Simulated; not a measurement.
# CH4O3Si: a short trajectory

Aim: follow CH4O3Si for 30 steps with a Nosé-Hoover thermostat (1500 K) and see how far bonds stretch and how energy moves between motion and potential.

Method: r2SCAN/6-31G* with rVV10 dispersion; program: unnamed code, Gaussian basis.

### 1 The geometry

The structure was relaxed beforehand with PBE0-D4 in a triple-zeta def2 set.

SMILES `O=C(O)O[SiH3]`, 9 atoms, charge 0, spin multiplicity 1.

Atoms are counted from 1 here; the program's logs count them from 0.

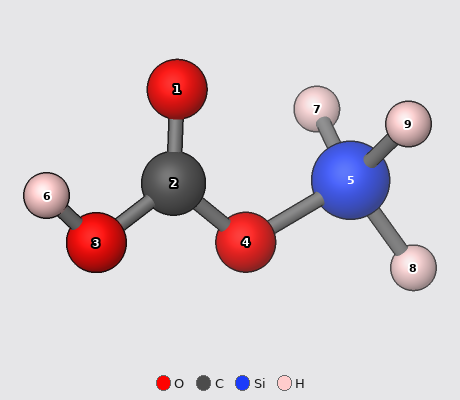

The geometry (oxygen red, carbon dark grey, silicon blue, hydrogen pink); atoms are numbered from 1 in the order of the file.

### 2 The run

Contents of in.yaml:

```yaml
crystal:
  periodic: [false, false, false]
  atoms:
    - {symbol: O, position_ang: [0.945203, -1.131083, 0.643707]}
    - {symbol: C, position_ang: [1.059045, 0.001614, 0.250573]}
    - {symbol: O, position_ang: [2.189858, 0.703331, 0.264894]}
    - {symbol: O, position_ang: [0.076974, 0.726537, -0.257611]}
    - {symbol: Si, position_ang: [-1.448055, -0.001526, -0.357682]}
    - {symbol: H, position_ang: [2.864378, 0.126176, 0.643544]}
    - {symbol: H, position_ang: [-1.388499, -1.184284, -1.242932]}
    - {symbol: H, position_ang: [-2.278434, 1.065948, -0.956040]}
    - {symbol: H, position_ang: [-1.932071, -0.353110, 0.994445]}
basis:
  gaussian: {orbitals: "6-31G*"}
hamiltonian: {xc: {name: r2SCAN}, dispersion: rvv10}
md: {timestep: 0.5 fs, n_steps: 30, ensemble: nvt_nose_hoover, temperature: 1500, initial_velocities: maxwell_boltzmann, seed: 958}
```

Launch:

```console
$ dft run in.yaml --threads 2 --pin off --events-out ev --progress --plain --max-ram 4352MiB
```

What it wrote:

```text
Functional definition: r2SCAN+rVV10
  name "r2SCAN+rVV10"
  cite "Furness, Kaplan, Ning, Perdew & Sun, J. Phys. Chem. Lett. 11, 8208 (2020) doi:10.1021/acs.jpclett.0c02405"
  cite "Furness, Kaplan, Ning, Perdew & Sun, J. Phys. Chem. Lett. 11, 9248 (2020) doi:10.1021/acs.jpclett.0c03077"
  cite "Vydrov & Van Voorhis, J. Chem. Phys. 133, 244103 (2010) doi:10.1063/1.3521275"
  cite "Sabatini, Gorni & de Gironcoli, Phys. Rev. B 87, 041108(R) (2013) doi:10.1103/PhysRevB.87.041108"
  cite "Ning et al., Phys. Rev. B 106, 075422 (2022) doi:10.1103/PhysRevB.106.075422"
  parent "r2scan"
  parameter k0 = 0.174
  parameter k1 = 0.065
  parameter a1 = 4.9479
  exchange = r2scan_x(k0 = k0, k1 = k1, a1 = a1)
  correlation = r2scan_c + rvv10(11.95, 0.0093)
954 factors; their error is unknown
mean field evaluation 1: about -15108.9429 eV, gradient 6.2e1 eV
mean field evaluation 2: about -15098.5203 eV, gradient 9.9e1 eV
mean field evaluation 4: about -15115.1674 eV, gradient 6.8e0 eV
mean field evaluation 8: about -15115.2527 eV, gradient 2.4e-1 eV
mean field evaluation 16: about -15115.1826 eV, gradient 3.9e-5 eV
mean field -15115.18258047 eV, -555.4727143937 hartree, gradient 3.9e-5 eV, S^2 0.000000; 0 other end points of the search recorded, 0 dependent functions left out
the calculation of the forces begins
reference -15115.18258888 eV, -555.4727147025 hartree; 24, 24 occupied and 63, 63 virtual orbitals, 954 factors
md step     0: t =     0.00 fs  T =  1500.0 K  F+E_penalty+E_count = -15115.18258047 eV  E_kin = 1.357230 eV  conserved = -15113.82535048 eV  (27 SCF iters)
these checks for a lower state are left out or cut short: starts, cluster_reference, orbital_swaps, neighbouring_geometries, increment
954 factors; their error is unknown
mean field -15115.16225936 eV, -555.4719676064 hartree, gradient 1.7e-5 eV, S^2 0.000000; 0 other end points of the search recorded, 0 dependent functions left out
the calculation of the forces begins
reference -15115.16226777 eV, -555.4719679154 hartree; 24, 24 occupied and 63, 63 virtual orbitals, 954 factors
md step     1: t =     0.50 fs  T =  1478.0 K  F+E_penalty+E_count = -15115.16225936 eV  E_kin = 1.337325 eV  conserved = -15113.82493420 eV  (30 SCF iters)
these checks for a lower state are left out or cut short: starts, cluster_reference, orbital_swaps, neighbouring_geometries, increment
954 factors; their error is unknown
mean field -15115.10981556 eV, -555.4700403325 hartree, gradient 1.7e-5 eV, S^2 0.000000; 0 other end points of the search recorded, 0 dependent functions left out
the calculation of the forces begins
reference -15115.10982398 eV, -555.4700406419 hartree; 24, 24 occupied and 63, 63 virtual orbitals, 954 factors
md step     2: t =     1.00 fs  T =  1420.8 K  F+E_penalty+E_count = -15115.10981556 eV  E_kin = 1.285536 eV  conserved = -15113.82428072 eV  (30 SCF iters)
[... from here on, the SCF cycles and remarks between the steps are left out ...]
md step     3: t =     1.50 fs  T =  1338.8 K  F+E_penalty+E_count = -15115.03488254 eV  E_kin = 1.211338 eV  conserved = -15113.82355024 eV  (30 SCF iters)
md step     4: t =     2.00 fs  T =  1244.0 K  F+E_penalty+E_count = -15114.94846073 eV  E_kin = 1.125601 eV  conserved = -15113.82287664 eV  (30 SCF iters)
md step     5: t =     2.50 fs  T =  1147.8 K  F+E_penalty+E_count = -15114.86084696 eV  E_kin = 1.038536 eV  conserved = -15113.82234700 eV  (29 SCF iters)
md step     6: t =     3.00 fs  T =  1059.1 K  F+E_penalty+E_count = -15114.78026696 eV  E_kin = 0.958331 eV  conserved = -15113.82200083 eV  (30 SCF iters)
md step     7: t =     3.50 fs  T =   984.2 K  F+E_penalty+E_count = -15114.71221511 eV  E_kin = 0.890480 eV  conserved = -15113.82184015 eV  (30 SCF iters)
md step     8: t =     4.00 fs  T =   925.8 K  F+E_penalty+E_count = -15114.65937860 eV  E_kin = 0.837700 eV  conserved = -15113.82183638 eV  (30 SCF iters)
md step     9: t =     4.50 fs  T =   884.5 K  F+E_penalty+E_count = -15114.62202349 eV  E_kin = 0.800304 eV  conserved = -15113.82194322 eV  (30 SCF iters)
md step    10: t =     5.00 fs  T =   858.5 K  F+E_penalty+E_count = -15114.59864255 eV  E_kin = 0.776831 eV  conserved = -15113.82211440 eV  (30 SCF iters)
md step    11: t =     5.50 fs  T =   845.1 K  F+E_penalty+E_count = -15114.58661931 eV  E_kin = 0.764699 eV  conserved = -15113.82231772 eV  (30 SCF iters)
md step    12: t =     6.00 fs  T =   840.7 K  F+E_penalty+E_count = -15114.58271306 eV  E_kin = 0.760680 eV  conserved = -15113.82254033 eV  (31 SCF iters)
md step    13: t =     6.50 fs  T =   841.2 K  F+E_penalty+E_count = -15114.58329855 eV  E_kin = 0.761153 eV  conserved = -15113.82277924 eV  (31 SCF iters)
md step    14: t =     7.00 fs  T =   842.4 K  F+E_penalty+E_count = -15114.58447006 eV  E_kin = 0.762215 eV  conserved = -15113.82303116 eV  (31 SCF iters)
md step    15: t =     7.50 fs  T =   839.8 K  F+E_penalty+E_count = -15114.58217252 eV  E_kin = 0.759827 eV  conserved = -15113.82328199 eV  (31 SCF iters)
md step    16: t =     8.00 fs  T =   829.0 K  F+E_penalty+E_count = -15114.57250429 eV  E_kin = 0.750115 eV  conserved = -15113.82350106 eV  (31 SCF iters)
md step    17: t =     8.50 fs  T =   806.7 K  F+E_penalty+E_count = -15114.55225231 eV  E_kin = 0.729908 eV  conserved = -15113.82364397 eV  (29 SCF iters)
md step    18: t =     9.00 fs  T =   770.8 K  F+E_penalty+E_count = -15114.51959980 eV  E_kin = 0.697433 eV  conserved = -15113.82366429 eV  (31 SCF iters)
md step    19: t =     9.50 fs  T =   721.7 K  F+E_penalty+E_count = -15114.47484363 eV  E_kin = 0.653027 eV  conserved = -15113.82351860 eV  (31 SCF iters)
md step    20: t =    10.00 fs  T =   662.8 K  F+E_penalty+E_count = -15114.42101449 eV  E_kin = 0.599747 eV  conserved = -15113.82317464 eV  (31 SCF iters)
md step    21: t =    10.50 fs  T =   600.9 K  F+E_penalty+E_count = -15114.36424146 eV  E_kin = 0.543712 eV  conserved = -15113.82264044 eV  (31 SCF iters)
md step    22: t =    11.00 fs  T =   545.7 K  F+E_penalty+E_count = -15114.31348417 eV  E_kin = 0.493804 eV  conserved = -15113.82199218 eV  (31 SCF iters)
md step    23: t =    11.50 fs  T =   508.7 K  F+E_penalty+E_count = -15114.27917011 eV  E_kin = 0.460269 eV  conserved = -15113.82141261 eV  (31 SCF iters)
md step    24: t =    12.00 fs  T =   499.5 K  F+E_penalty+E_count = -15114.27037474 eV  E_kin = 0.451954 eV  conserved = -15113.82113807 eV  (31 SCF iters)
md step    25: t =    12.50 fs  T =   522.7 K  F+E_penalty+E_count = -15114.29131608 eV  E_kin = 0.472927 eV  conserved = -15113.82133029 eV  (31 SCF iters)
md step    26: t =    13.00 fs  T =   575.0 K  F+E_penalty+E_count = -15114.33901758 eV  E_kin = 0.520258 eV  conserved = -15113.82195908 eV  (31 SCF iters)
md step    27: t =    13.50 fs  T =   646.0 K  F+E_penalty+E_count = -15114.40378760 eV  E_kin = 0.584486 eV  conserved = -15113.82280440 eV  (31 SCF iters)
md step    28: t =    14.00 fs  T =   721.4 K  F+E_penalty+E_count = -15114.47248779 eV  E_kin = 0.652771 eV  conserved = -15113.82357770 eV  (31 SCF iters)
md step    29: t =    14.50 fs  T =   788.1 K  F+E_penalty+E_count = -15114.53286344 eV  E_kin = 0.713074 eV  conserved = -15113.82406327 eV  (31 SCF iters)
these checks for a lower state are left out or cut short: starts, cluster_reference, orbital_swaps, neighbouring_geometries, increment
954 factors; their error is unknown
mean field -15114.57687518 eV, -555.4504551347 hartree, gradient 1.8e-5 eV, S^2 0.000000; 0 other end points of the search recorded, 0 dependent functions left out
the calculation of the forces begins
reference -15114.57688381 eV, -555.4504554518 hartree; 24, 24 occupied and 63, 63 virtual orbitals, 954 factors
954 factors; their error is unknown
mean field evaluation 256: about -15114.6481 eV, gradient 3.0e-1 eV
mean field -15114.57687518 eV, -555.4504551347 hartree, gradient 1.8e-5 eV, S^2 0.000000; 1 other end points of the search recorded, 0 dependent functions left out
the calculation of the forces begins
reference -15114.57688381 eV, -555.4504554518 hartree; 24, 24 occupied and 63, 63 virtual orbitals, 954 factors
md step    30: t =    15.00 fs  T =   837.1 K  F+E_penalty+E_count = -15114.57687518 eV  E_kin = 0.757425 eV  conserved = -15113.82418612 eV  (29 SCF iters)
Total energy: -15114.57688381 eV, -555.4504554518 hartree
Atom 0 at     1.107867    -1.245455     0.632549 Å, force    -0.906242     3.579661    -0.605733 eV/Å
Atom 1 at     1.092441    -0.024991     0.301502 Å, force    -0.724023    -2.338797    -0.838117 eV/Å
Atom 2 at     2.180551     0.736321     0.264678 Å, force     1.038040     0.191041     1.434632 eV/Å
Atom 3 at     0.090292     0.741601    -0.244817 Å, force    -0.449149    -2.368445     0.168867 eV/Å
Atom 4 at    -1.541595     0.024248    -0.398780 Å, force     1.246936     2.267095     1.040280 eV/Å
Atom 5 at     2.786947     0.337851     0.939026 Å, force    -0.170931     0.149127    -0.847572 eV/Å
Atom 6 at    -1.712898    -1.355923    -0.777452 Å, force     0.174957    -0.666847    -0.588636 eV/Å
Atom 7 at    -2.239262     1.099795    -1.176631 Å, force     0.192079    -0.545394    -0.252111 eV/Å
Atom 8 at    -2.006608     0.224509     0.969772 Å, force    -0.401667    -0.267440     0.488390 eV/Å
Dipole moment:    -0.121307     0.062389    -0.003364 e Å
```

Wall time 2.6 min (2 threads of Arm Neoverse V1, shared host).

### 3 The trajectory

Every 2 steps, with energies from the start:

| time (fs) | T (K) | potential (meV) | conserved (meV) | Si5–H9 (Å) |
| --- | --- | --- | --- | --- |
| 0.0 | 1500 | 0.0 | 0.00 | 1.479 |
| 1.0 | 1421 | 72.8 | 1.07 | 1.540 |
| 2.0 | 1244 | 234.1 | 2.47 | 1.594 |
| 3.0 | 1059 | 402.3 | 3.35 | 1.634 |
| 4.0 | 926 | 523.2 | 3.51 | 1.656 |
| 5.0 | 859 | 583.9 | 3.24 | 1.658 |
| 6.0 | 841 | 599.9 | 2.81 | 1.639 |
| 7.0 | 842 | 598.1 | 2.32 | 1.602 |
| 8.0 | 829 | 610.1 | 1.85 | 1.549 |
| 9.0 | 771 | 663.0 | 1.69 | 1.488 |
| 10.0 | 663 | 761.6 | 2.17 | 1.428 |
| 11.0 | 546 | 869.1 | 3.36 | 1.381 |
| 12.0 | 499 | 912.2 | 4.21 | 1.358 |
| 13.0 | 575 | 843.6 | 3.39 | 1.367 |
| 14.0 | 721 | 710.1 | 1.77 | 1.404 |
| 15.0 | 837 | 605.7 | 1.16 | 1.459 |

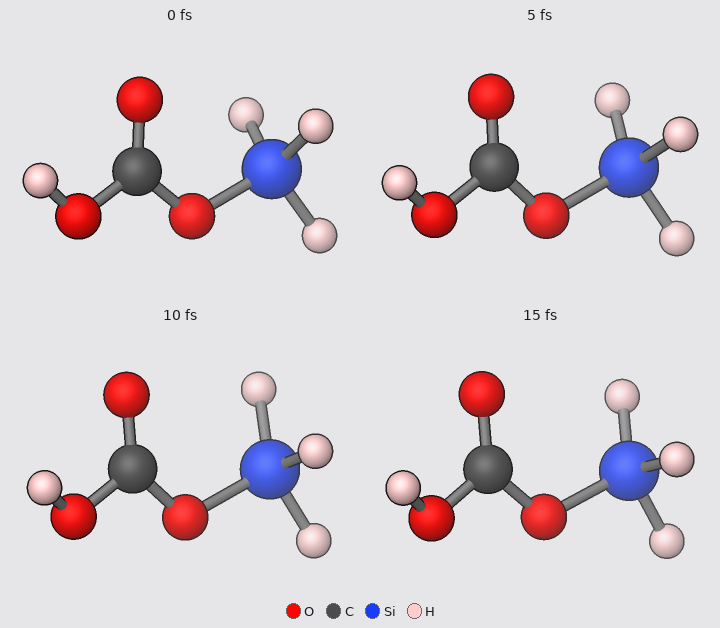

Four frames; sticks are those of the first frame.

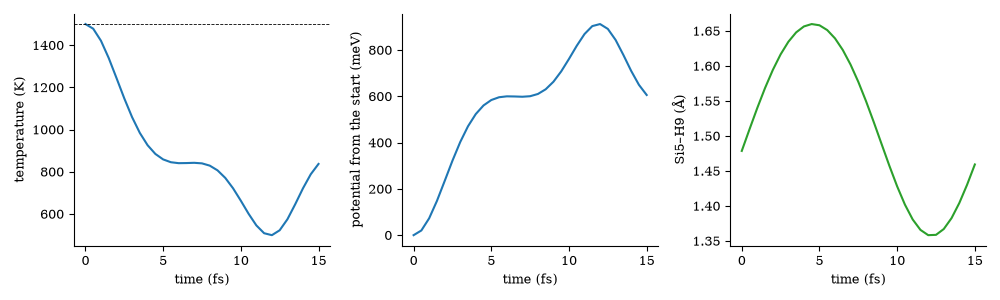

Temperature (the set value dashed), potential energy and the bond that swings most.

Positions (Å) and forces (eV/Å) at 15.0 fs:

```xyz
9

O     1.108   -1.245    0.633   -0.906    3.580   -0.606
C     1.092   -0.025    0.302   -0.724   -2.339   -0.838
O     2.181    0.736    0.265    1.038    0.191    1.435
O     0.090    0.742   -0.245   -0.449   -2.368    0.169
Si   -1.542    0.024   -0.399    1.247    2.267    1.040
H     2.787    0.338    0.939   -0.171    0.149   -0.848
H    -1.713   -1.356   -0.777    0.175   -0.667   -0.589
H    -2.239    1.100   -1.177    0.192   -0.545   -0.252
H    -2.007    0.225    0.970   -0.402   -0.267    0.488
```

### 4 Results

```
                              quantity                          value
                                length             30 steps of 0.5 fs
     temperature, first and last frame                    1500, 837 K
              temperature, second half  mean 680 K, from 499 to 840 K
                swing of the potential                        912 meV
largest change of the conserved energy                       4.21 meV
                       range of Si5–H9               1.358 to 1.660 Å
```

In words: From 1500 K at the start the temperature swings between 499 and 1500 K: with 9 atoms it has no steady value yet; starting near a minimum, about half of the kinetic energy flows into the potential. The conserved energy moves by 4.21 meV, 0.5 % of the potential's swing, so the step is short enough for this stretch. Si5–H9 swings most, by 0.30 Å; no bond breaks. A run of 15 fs gives no averages.
